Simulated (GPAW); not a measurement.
# Electron bands of PbO₂

Plattnerite (PbO₂), tetragonal, space group P4₂/mnm (No. 136), a = 4.958 Å and c = 3.388 Å. These bands were taken from a PBE calculation by GPAW (a plane-wave cutoff of 500 eV and 6 × 6 × 8 k-points). Dots are the computed points. Zero is the Fermi level.

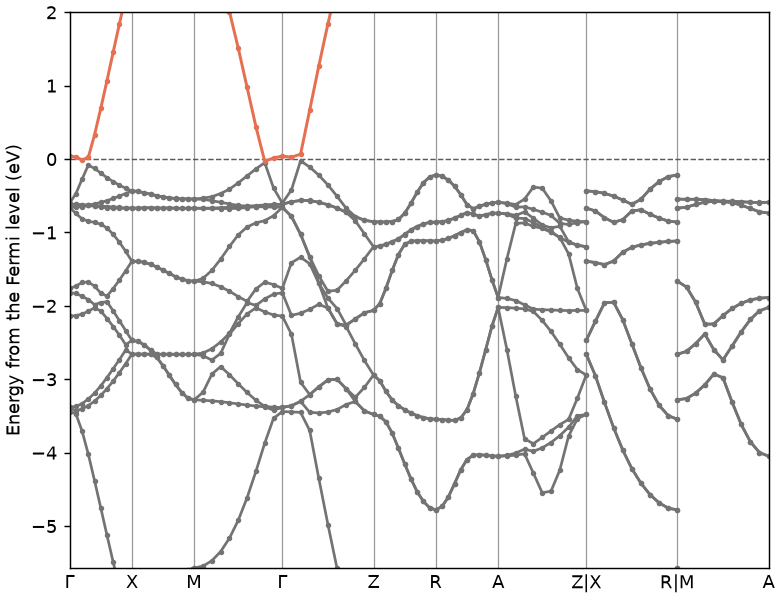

One band crosses the Fermi level on these lines, so there is no gap. It runs from −0.03 eV between Γ and M (about 20 % of the way from Γ) to 4.25 eV at R. Spin–orbit coupling is left out; with Pb in the crystal it would split and shift some of these bands, gaps included.

Cost of the run (GPAW, SCF and bands, PBE, PbO2, 6 atoms, k-mesh 6×6×8, cutoff 500 eV, dense mesh 8×8×10): 92 s of wall time on 4 MPI ranks of Intel Xeon Platinum 8488C (Sapphire Rapids), shared host.
